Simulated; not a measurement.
## BSiH$_{3}$O$_{2}$: molecular dynamics (part 1 of 2)

BSiH$_{3}$O$_{2}$, computed with RKS BLYP/def2-SVP.

The geometry comes from this level: PBE0-D4/def2-TZVP. Figures and captions count atoms from 1; the log counts them from 0 in places.

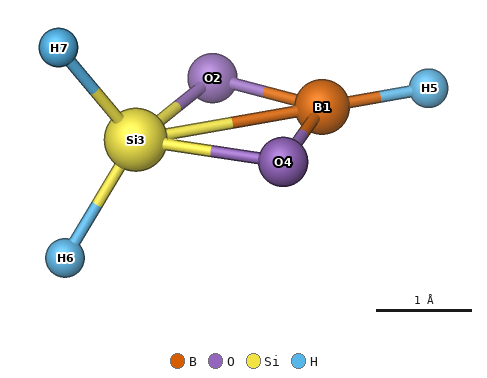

*The structure as given in the input (ball-and-stick view, seen at a tilt; atoms are numbered from 1 in the order of the input).*

### Results in brief

| quantity | value |
| --- | --- |
| outcome | finished |
| mean temperature over the second half | 333 K |
| trajectory | 30 steps, 15 fs |
| ensemble | nvt_nose_hoover |
| temperature in the input | 500 K |
| time step | 0.5 fs |
| potential energy (last step) | −12692.6890 eV |
| SCF solution under orbital rotations (last step) | stable |
| largest force (length of the vector) (last step) | 3.112 eV/Å |
| dipole moment (last step) | 1.73 D |
| hardware | 2 threads of Arm Neoverse V1, 23 GiB of memory available, shared host |
| wall time | 31 s (CPU time 59 s) |
| peak memory | 0.34 GiB |

### Remarks

So short a trajectory is not equilibrated. The temperature stays far from the 500 K of the thermostat over the second half: the run isn't equilibrated.

### Input
```yaml
crystal:
  periodic: [false, false, false]
  atoms:
    - {symbol: B, position_ang: [-1.088618, 0.030966, -0.477535]}
    - {symbol: O, position_ang: [-0.755936, 0.194188, 0.865089]}
    - {symbol: Si, position_ang: [0.821830, -0.039834, 0.342443]}
    - {symbol: O, position_ang: [0.101803, -0.188694, -1.166429]}
    - {symbol: H, position_ang: [-2.180108, 0.071427, -0.945986]}
    - {symbol: H, position_ang: [1.460780, -1.274080, 0.844825]}
    - {symbol: H, position_ang: [1.701648, 1.138126, 0.491893]}
basis:
  gaussian: {orbitals: def2-SVP}
hamiltonian: {xc: {name: BLYP}}
md: {timestep: 0.5 fs, n_steps: 30, ensemble: nvt_nose_hoover, temperature: 500, initial_velocities: maxwell_boltzmann, seed: 150}
```

Command:
```bash
dft run in.yaml --threads 2 --pin off --events-out ev --progress --plain --max-ram 4352MiB
```

### The program's output
```
Functional definition: BLYP
  name "BLYP"
  cite "Becke, Phys. Rev. A 38, 3098 (1988) doi:10.1103/PhysRevA.38.3098"
  cite "Lee, Yang & Parr, Phys. Rev. B 37, 785 (1988) doi:10.1103/PhysRevB.37.785"
  parameter beta = 0.0042
  parameter a = 0.04918
  parameter b = 0.132
  parameter c = 0.2533
  parameter d = 0.349
  exchange = b88_x(beta = beta)
  correlation = lyp_c(a = a, b = b, c = c, d = d)
810 factors; their error is unknown
mean field evaluation 1: about -12684.3715 eV, gradient 6.9e1 eV
mean field evaluation 2: about -12658.1111 eV, gradient 1.4e2 eV
mean field evaluation 4: about -12692.8007 eV, gradient 2.2e0 eV
mean field evaluation 8: about -12692.7689 eV, gradient 4.3e-2 eV
mean field -12692.76887315 eV, -466.4506526205 hartree, gradient 1.4e-5 eV, S^2 0.000000; 0 other end points of the search recorded, 0 dependent functions left out
the calculation of the forces begins
reference -12692.76917347 eV, -466.4506636571 hartree; 19, 19 occupied and 56, 56 virtual orbitals, 810 factors
md step     0: t =     0.00 fs  T =   500.0 K  F+E_penalty+E_count = -12692.76887315 eV  E_kin = 0.323150 eV  conserved = -12692.44572315 eV  (24 SCF iters)
these checks for a lower state are left out or cut short: starts, cluster_reference, orbital_swaps, neighbouring_geometries, increment
810 factors; their error is unknown
mean field evaluation 16: about -12692.7843 eV, gradient 1.0e0 eV
mean field -12692.74333910 eV, -466.4497142613 hartree, gradient 1.6e-5 eV, S^2 0.000000; 0 other end points of the search recorded, 0 dependent functions left out
the calculation of the forces begins
reference -12692.74363902 eV, -466.4497252832 hartree; 19, 19 occupied and 56, 56 virtual orbitals, 810 factors
md step     1: t =     0.50 fs  T =   460.7 K  F+E_penalty+E_count = -12692.74333910 eV  E_kin = 0.297758 eV  conserved = -12692.44558168 eV  (28 SCF iters)
[... from here on the SCF iterations and repeated set-up lines of each step are left out, up to the last step ...]
md step     2: t =     1.00 fs  T =   404.3 K  F+E_penalty+E_count = -12692.70652450 eV  E_kin = 0.261299 eV  conserved = -12692.44522649 eV  (28 SCF iters)
md step     3: t =     1.50 fs  T =   339.6 K  F+E_penalty+E_count = -12692.66422815 eV  E_kin = 0.219492 eV  conserved = -12692.44474061 eV  (28 SCF iters)
md step     4: t =     2.00 fs  T =   278.3 K  F+E_penalty+E_count = -12692.62413380 eV  E_kin = 0.179858 eV  conserved = -12692.44428630 eV  (28 SCF iters)
md step     5: t =     2.50 fs  T =   231.0 K  F+E_penalty+E_count = -12692.59333278 eV  E_kin = 0.149318 eV  conserved = -12692.44403446 eV  (28 SCF iters)
md step     6: t =     3.00 fs  T =   203.8 K  F+E_penalty+E_count = -12692.57575139 eV  E_kin = 0.131710 eV  conserved = -12692.44407151 eV  (28 SCF iters)
md step     7: t =     3.50 fs  T =   195.8 K  F+E_penalty+E_count = -12692.57086689 eV  E_kin = 0.126565 eV  conserved = -12692.44434633 eV  (28 SCF iters)
md step     8: t =     4.00 fs  T =   200.8 K  F+E_penalty+E_count = -12692.57445138 eV  E_kin = 0.129805 eV  conserved = -12692.44470879 eV  (28 SCF iters)
md step     9: t =     4.50 fs  T =   210.2 K  F+E_penalty+E_count = -12692.58080112 eV  E_kin = 0.135883 eV  conserved = -12692.44500225 eV  (28 SCF iters)
md step    10: t =     5.00 fs  T =   216.8 K  F+E_penalty+E_count = -12692.58511766 eV  E_kin = 0.140091 eV  conserved = -12692.44513826 eV  (28 SCF iters)
md step    11: t =     5.50 fs  T =   216.6 K  F+E_penalty+E_count = -12692.58493409 eV  E_kin = 0.139966 eV  conserved = -12692.44511167 eV  (28 SCF iters)
md step    12: t =     6.00 fs  T =   209.7 K  F+E_penalty+E_count = -12692.58029975 eV  E_kin = 0.135508 eV  conserved = -12692.44497029 eV  (28 SCF iters)
md step    13: t =     6.50 fs  T =   198.9 K  F+E_penalty+E_count = -12692.57310482 eV  E_kin = 0.128540 eV  conserved = -12692.44478088 eV  (27 SCF iters)
md step    14: t =     7.00 fs  T =   188.4 K  F+E_penalty+E_count = -12692.56609242 eV  E_kin = 0.121748 eV  conserved = -12692.44459940 eV  (27 SCF iters)
md step    15: t =     7.50 fs  T =   182.3 K  F+E_penalty+E_count = -12692.56198560 eV  E_kin = 0.117820 eV  conserved = -12692.44446207 eV  (28 SCF iters)
md step    16: t =     8.00 fs  T =   183.9 K  F+E_penalty+E_count = -12692.56290191 eV  E_kin = 0.118859 eV  conserved = -12692.44438372 eV  (28 SCF iters)
md step    17: t =     8.50 fs  T =   195.1 K  F+E_penalty+E_count = -12692.57007212 eV  E_kin = 0.126096 eV  conserved = -12692.44436726 eV  (25 SCF iters)
md step    18: t =     9.00 fs  T =   216.3 K  F+E_penalty+E_count = -12692.58377263 eV  E_kin = 0.139815 eV  conserved = -12692.44440682 eV  (28 SCF iters)
md step    19: t =     9.50 fs  T =   246.7 K  F+E_penalty+E_count = -12692.60338802 eV  E_kin = 0.159413 eV  conserved = -12692.44449497 eV  (28 SCF iters)
md step    20: t =    10.00 fs  T =   283.9 K  F+E_penalty+E_count = -12692.62751963 eV  E_kin = 0.183499 eV  conserved = -12692.44462452 eV  (28 SCF iters)
md step    21: t =    10.50 fs  T =   325.0 K  F+E_penalty+E_count = -12692.65410396 eV  E_kin = 0.210021 eV  conserved = -12692.44478847 eV  (28 SCF iters)
md step    22: t =    11.00 fs  T =   365.8 K  F+E_penalty+E_count = -12692.68054590 eV  E_kin = 0.236394 eV  conserved = -12692.44497602 eV  (28 SCF iters)
md step    23: t =    11.50 fs  T =   401.8 K  F+E_penalty+E_count = -12692.70392133 eV  E_kin = 0.259715 eV  conserved = -12692.44516655 eV  (28 SCF iters)
md step    24: t =    12.00 fs  T =   428.8 K  F+E_penalty+E_count = -12692.72133274 eV  E_kin = 0.277118 eV  conserved = -12692.44532429 eV  (28 SCF iters)
md step    25: t =    12.50 fs  T =   443.1 K  F+E_penalty+E_count = -12692.73048234 eV  E_kin = 0.286350 eV  conserved = -12692.44540032 eV  (28 SCF iters)
md step    26: t =    13.00 fs  T =   443.3 K  F+E_penalty+E_count = -12692.73042014 eV  E_kin = 0.286506 eV  conserved = -12692.44534641 eV  (28 SCF iters)
md step    27: t =    13.50 fs  T =   431.2 K  F+E_penalty+E_count = -12692.72223713 eV  E_kin = 0.278689 eV  conserved = -12692.44514319 eV  (28 SCF iters)
md step    28: t =    14.00 fs  T =   411.9 K  F+E_penalty+E_count = -12692.70928190 eV  E_kin = 0.266205 eV  conserved = -12692.44483087 eV  (28 SCF iters)
md step    29: t =    14.50 fs  T =   392.8 K  F+E_penalty+E_count = -12692.69647438 eV  E_kin = 0.253866 eV  conserved = -12692.44451689 eV  (28 SCF iters)
these checks for a lower state are left out or cut short: starts, cluster_reference, orbital_swaps, neighbouring_geometries, increment
810 factors; their error is unknown
mean field -12692.68865240 eV, -466.4477045624 hartree, gradient 1.5e-5 eV, S^2 0.000000; 0 other end points of the search recorded, 0 dependent functions left out
the calculation of the forces begins
reference -12692.68895267 eV, -466.4477155972 hartree; 19, 19 occupied and 56, 56 virtual orbitals, 810 factors
810 factors; their error is unknown
mean field evaluation 256: about -12692.6887 eV, gradient 1.4e-3 eV
mean field -12692.68865240 eV, -466.4477045624 hartree, gradient 1.5e-5 eV, S^2 0.000000; 1 other end points of the search recorded, 0 dependent functions left out
the calculation of the forces begins
reference -12692.68895267 eV, -466.4477155972 hartree; 19, 19 occupied and 56, 56 virtual orbitals, 810 factors
md step    30: t =    15.00 fs  T =   381.2 K  F+E_penalty+E_count = -12692.68865240 eV  E_kin = 0.246376 eV  conserved = -12692.44433602 eV  (25 SCF iters)
```

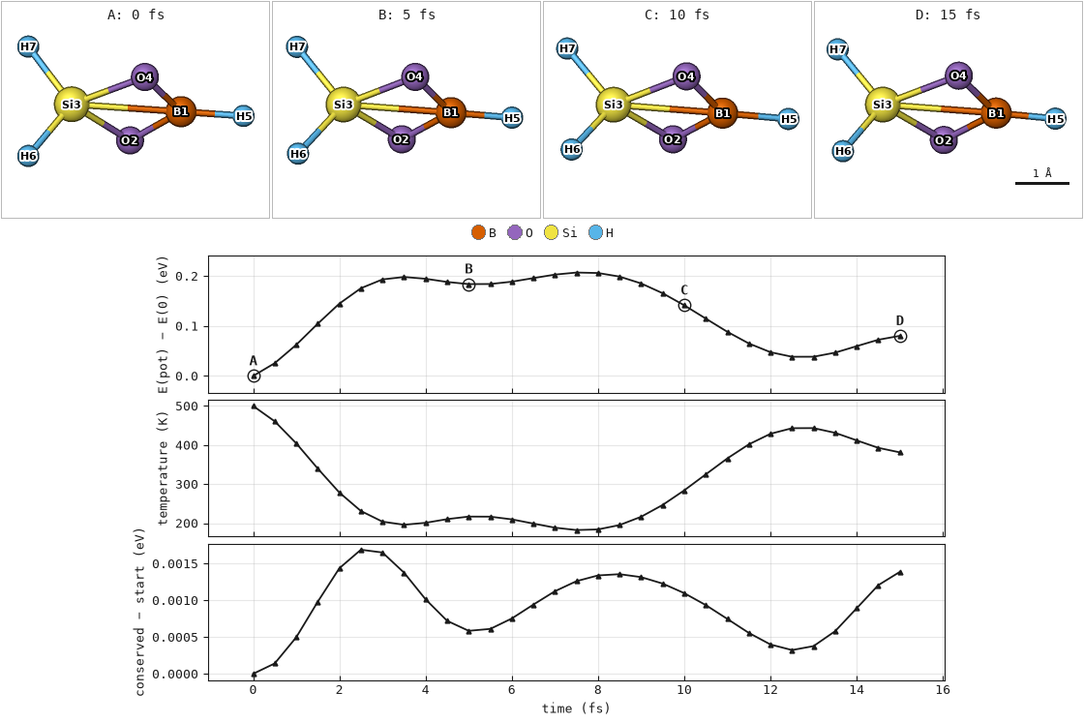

*Frames of the molecular dynamics (ball-and-stick, seen at a tilt) above the curves, on which the letters mark them.*

The trajectory kept here has 31 frames over 15 fs. The temperature starts at 500 K, ranges from 182 to 500 K and averages 333 K over the second half. The potential energy ends 0.080 eV above its first value. The conserved quantity stays within 0.0017 eV. After an unweighted best fit of the last frame on the first, the root-mean-square displacement is 0.07 Å, and O2 has moved furthest (0.12 Å).

```
Total energy: -12692.68895267 eV, -466.4477155972 hartree
Atom 0 at    -1.127862    -0.002311    -0.496131 Å, force     2.861736     0.418549     1.149534 eV/Å
Atom 1 at    -0.785967     0.229850     0.887281 Å, force     0.276981    -0.610886    -1.023050 eV/Å
Atom 2 at     0.849804    -0.045583     0.362754 Å, force    -0.564537     0.180294    -0.593199 eV/Å
Atom 3 at     0.104183    -0.186598    -1.209745 Å, force    -1.011366     0.158439     0.922683 eV/Å
Atom 4 at    -2.189880     0.047669    -0.890101 Å, force    -1.780886    -0.071675    -0.848722 eV/Å
Atom 5 at     1.526526    -1.320416     0.665206 Å, force     0.071885    -0.253239     0.365892 eV/Å
Atom 6 at     1.725993     1.125973     0.584432 Å, force     0.146188     0.178517     0.026861 eV/Å
Dipole moment:     0.319152    -0.033019     0.164265 e Å
```

### Trajectory as extended XYZ (Å, eV, eV/Å), 28 of the 31 frames kept, from step=0 to step=30
```
7
Properties=species:S:1:pos:R:3:forces:R:3 step=0 time_fs=0.0 energy=-12692.76887 temperature=500.0
B    -1.0886    0.0310   -0.4775   -0.4628   0.0172  -0.1984
O    -0.7559    0.1942    0.8651   -1.0664   0.2270   0.8238
Si    0.8218   -0.0398    0.3424    1.7392  -0.0644   0.7464
O     0.1018   -0.1887   -1.1664   -0.1502  -0.1820  -1.3461
H    -2.1801    0.0714   -0.9460   -0.3792   0.0140  -0.1628
H     1.4608   -1.2741    0.8448    0.1383  -0.2204   0.0999
H     1.7016    1.1381    0.4919    0.1811   0.2085   0.0372
7
Properties=species:S:1:pos:R:3:forces:R:3 step=1 time_fs=0.5 energy=-12692.74334 temperature=460.7
B    -1.0874    0.0285   -0.4762   -0.0834   0.0467  -0.0913
O    -0.7552    0.1952    0.8623   -1.0895   0.2274   1.0243
Si    0.8193   -0.0397    0.3420    2.0286  -0.1744   0.8379
O     0.1029   -0.1880   -1.1646   -0.1790  -0.2088  -1.4656
H    -2.1644    0.0767   -0.9256   -0.8629   0.0116  -0.4092
H     1.4711   -1.2823    0.8346    0.0453  -0.0834   0.0661
H     1.7054    1.1365    0.4938    0.1409   0.1810   0.0377
7
Properties=species:S:1:pos:R:3:forces:R:3 step=2 time_fs=1.0 energy=-12692.70652 temperature=404.3
B    -1.0863    0.0261   -0.4750    0.2876   0.0707   0.0031
O    -0.7546    0.1963    0.8597   -1.1043   0.2264   1.2172
Si    0.8169   -0.0395    0.3417    2.3124  -0.2762   0.9234
O     0.1039   -0.1874   -1.1630   -0.2105  -0.2340  -1.5740
H    -2.1508    0.0820   -0.9062   -1.3332   0.0143  -0.6420
H     1.4816   -1.2907    0.8245   -0.0478   0.0522   0.0351
H     1.7095    1.1353    0.4959    0.0958   0.1466   0.0371
7
Properties=species:S:1:pos:R:3:forces:R:3 step=3 time_fs=1.5 energy=-12692.66423 temperature=339.6
B    -1.0850    0.0236   -0.4737    0.5956   0.0920   0.0638
O    -0.7541    0.1974    0.8572   -1.1103   0.2239   1.4011
Si    0.8147   -0.0394    0.3415    2.5847  -0.3660   1.0004
O     0.1049   -0.1869   -1.1616   -0.2427  -0.2575  -1.6703
H    -2.1404    0.0874   -0.8883   -1.7371   0.0193  -0.8396
H     1.4919   -1.2989    0.8145   -0.1376   0.1804   0.0089
H     1.7139    1.1344    0.4980    0.0473   0.1079   0.0356
7
Properties=species:S:1:pos:R:3:forces:R:3 step=4 time_fs=2.0 energy=-12692.62413 temperature=278.3
B    -1.0837    0.0212   -0.4724    0.7831   0.1150   0.0715
O    -0.7539    0.1985    0.8550   -1.1072   0.2200   1.5742
Si    0.8127   -0.0393    0.3413    2.8400  -0.4412   1.0671
O     0.1059   -0.1863   -1.1604   -0.2739  -0.2791  -1.7537
H    -2.1341    0.0928   -0.8725   -2.0183   0.0219  -0.9813
H     1.5019   -1.3067    0.8046   -0.2212   0.2964  -0.0111
H     1.7183    1.1338    0.5002   -0.0025   0.0670   0.0333
7
Properties=species:S:1:pos:R:3:forces:R:3 step=6 time_fs=3.0 energy=-12692.57575 temperature=203.8
B    -1.0804    0.0165   -0.4698    0.6412   0.1863  -0.1109
O    -0.7538    0.2009    0.8513   -1.0745   0.2073   1.8791
Si    0.8095   -0.0393    0.3413    3.2789  -0.5433   1.1646
O     0.1077   -0.1854   -1.1590   -0.3275  -0.3154  -1.8778
H    -2.1363    0.1037   -0.8480   -2.0582  -0.0012  -1.0526
H     1.5202   -1.3200    0.7845   -0.3611   0.4784  -0.0299
H     1.7271    1.1330    0.5049   -0.0988  -0.0120   0.0275
```
